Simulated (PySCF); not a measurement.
# Run report: IBr, single-point calculation

System: IBr (iodine monobromide).
Method: PBE0/def2-TZVP, RKS, core potentials def2-svp (PySCF 2.14.0).

The geometry comes from this level: GFN2-xTB.

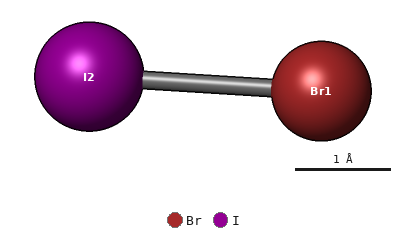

Fig. 1: The structure (ball-and-stick view, seen at an oblique angle; atoms are numbered from 1 in the order of the input).

**Input file (input.py)**
```python
# iodine monobromide
from pyscf import gto, dft

mol = gto.M(
    atom='''
Br     0.000000     0.000000     0.000000
I      0.000000     0.000000     4.644890
''',
    verbose=4,
    unit='bohr',
    spin=0,
    charge=0,
    ecp={'I': 'def2-svp'},
    basis='def2-tzvp',
    max_memory=1860,
)

ks = dft.RKS(mol, xc='pbe0')
ks.grids.level = 5
ks.conv_tol = 1e-10
ks.kernel()
if not ks.converged:
    ks = ks.newton().run(ks.mo_coeff, ks.mo_occ)

etot = ks.e_tot
print('E = %.10f Eh' % etot)
```

Launch command:
```bash
OMP_NUM_THREADS=1 python input.py
```

**The program's output**
```
PySCF version 2.14.0

[INPUT] num. atoms = 2
[INPUT] num. electrons = 60
[INPUT] charge = 0
[INPUT] spin (= nelec alpha-beta = 2S) = 0
[INPUT] symmetry False subgroup None
[INPUT] Mole.unit = bohr
[INPUT] Symbol           X                Y                Z      unit          X                Y                Z       unit  Magmom
[INPUT]  1 Br     0.000000000000   0.000000000000   0.000000000000 AA    0.000000000000   0.000000000000   0.000000000000 Bohr   0.0
[INPUT]  2 I      0.000000000000   0.000000000000   2.457969935230 AA    0.000000000000   0.000000000000   4.644890000000 Bohr   0.0

nuclear repulsion = 188.379057415784
number of shells = 32
number of NR pGTOs = 198
number of NR cGTOs = 98
basis = def2-tzvp
ecp = {'I': 'def2-svp'}

******** <class 'pyscf.dft.rks.RKS'> ********
method = RKS
initial guess = minao
damping factor = 0
level_shift factor = 0
DIIS = <class 'pyscf.scf.diis.CDIIS'>
diis_start_cycle = 1
diis_space = 8
diis_damp = 0
SCF conv_tol = 1e-10
SCF conv_tol_grad = None
SCF max_cycles = 50
direct_scf = True
direct_scf_tol = 1e-13
XC library pyscf.dft.libxc version 7.0.0
    S. Lehtola, C. Steigemann, M. J.T. Oliveira, and M. A.L. Marques.,  SoftwareX 7, 1–5 (2018)
XC functionals = pbe0
radial grids:
    Treutler-Ahlrichs [JCP 102, 346 (1995); DOI:10.1063/1.469408] (M4) radial grids

becke partition: Becke, JCP 88, 2547 (1988); DOI:10.1063/1.454033
pruning grids: <function nwchem_prune>
grids dens level: 5
symmetrized grids: False
atomic radii adjust function: <function treutler_atomic_radii_adjust>
small_rho_cutoff = 0
Set gradient conv threshold to 1e-05
Initial guess from minao.
tot grids = 91560
init E= -2828.39838729336
  HOMO = -0.650153024565732  LUMO = -0.634688877929309  gap/eV = 0.42080
cycle= 1 E= -2869.26178340061  delta_E= -40.9  |g|= 3.59  |ddm|= 18.8

WARN: HOMO 0.0630491361438139 == LUMO 0.0630491361439707

cycle= 2 E= -2865.41093139948  delta_E= 3.85  |g|= 4.77  |ddm|=   16
  HOMO = -0.216559808596975  LUMO = -0.104493127781067  gap/eV = 3.04949
cycle= 3 E= -2871.20573013928  delta_E= -5.79  |g|= 0.998  |ddm|= 14.3
  HOMO = -0.233990190629013  LUMO = -0.147478141505165  gap/eV = 2.35411
cycle= 4 E= -2871.36778470167  delta_E= -0.162  |g|= 0.903  |ddm|= 1.98
  HOMO = -0.257299708279599  LUMO = -0.123376678617575  gap/eV = 3.64423
cycle= 5 E= -2871.56644977219  delta_E= -0.199  |g|= 0.236  |ddm|= 0.793
  HOMO = -0.280016977834952  LUMO = -0.133527674296715  gap/eV = 3.98618
cycle= 6 E= -2871.58450691057  delta_E= -0.0181  |g|= 0.0665  |ddm|= 0.259
  HOMO = -0.28208488869422  LUMO = -0.131102247557024  gap/eV = 4.10845
cycle= 7 E= -2871.58526836376  delta_E= -0.000761  |g|= 0.0219  |ddm|= 0.0775
  HOMO = -0.281049568372451  LUMO = -0.129992922182382  gap/eV = 4.11046
cycle= 8 E= -2871.58534091261  delta_E= -7.25e-05  |g|= 0.00171  |ddm|= 0.0175
  HOMO = -0.280785475841569  LUMO = -0.129748471666829  gap/eV = 4.10993
cycle= 9 E= -2871.58534139438  delta_E= -4.82e-07  |g|= 0.000387  |ddm|= 0.00248
  HOMO = -0.280800193367239  LUMO = -0.129757100423717  gap/eV = 4.11009
cycle= 10 E= -2871.58534143024  delta_E= -3.59e-08  |g|= 0.000133  |ddm|= 0.000587
  HOMO = -0.280811984289168  LUMO = -0.129772431693851  gap/eV = 4.11000
cycle= 11 E= -2871.58534143512  delta_E= -4.88e-09  |g|= 1.48e-05  |ddm|= 0.000145
  HOMO = -0.28080986138444  LUMO = -0.129770399575165  gap/eV = 4.10999
cycle= 12 E= -2871.58534143517  delta_E= -5.09e-11  |g|= 3.3e-06  |ddm|= 2.14e-05
  HOMO = -0.280809861227828  LUMO = -0.129770529272591  gap/eV = 4.10999
```

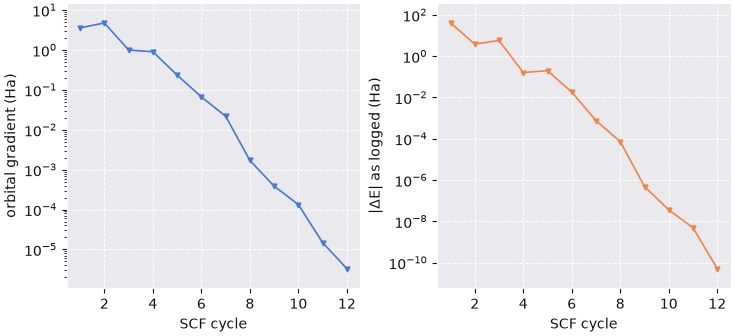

Fig. 2: Convergence of the self-consistent field: orbital gradient and size of the energy change against the SCF cycle. The residual falls almost steadily, with no more than small rises.

```
Extra cycle  E= -2871.58534143517  delta_E= -9.09e-13  |g|= 4.94e-06  |ddm|= 8.9e-06
converged SCF energy = -2871.58534143517
E = -2871.5853414352 Eh
```

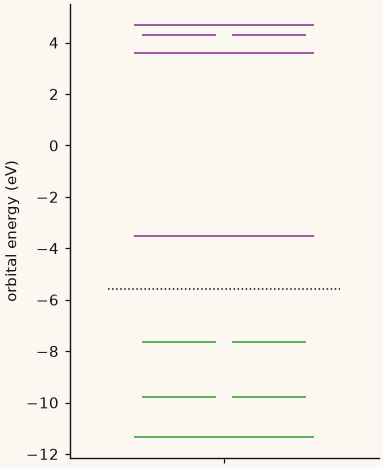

Fig. 3: Orbital energies near the frontier; the dotted line parts filled from empty levels, and levels within 0.02 eV of each other stand side by side. Highest filled −7.64 eV, lowest empty −3.53 eV, 4.11 eV apart.

**Results in brief**

```tsv
quantity	value
outcome	converged
total energy	−2871.585341 hartree
basis functions	98
HOMO	−7.64 eV
LUMO	−3.53 eV
dipole moment	0.70 D
hardware	1 thread of Arm Neoverse V1, 24 GiB of memory available, shared host
wall time	11 s
peak memory	0.47 GiB
```
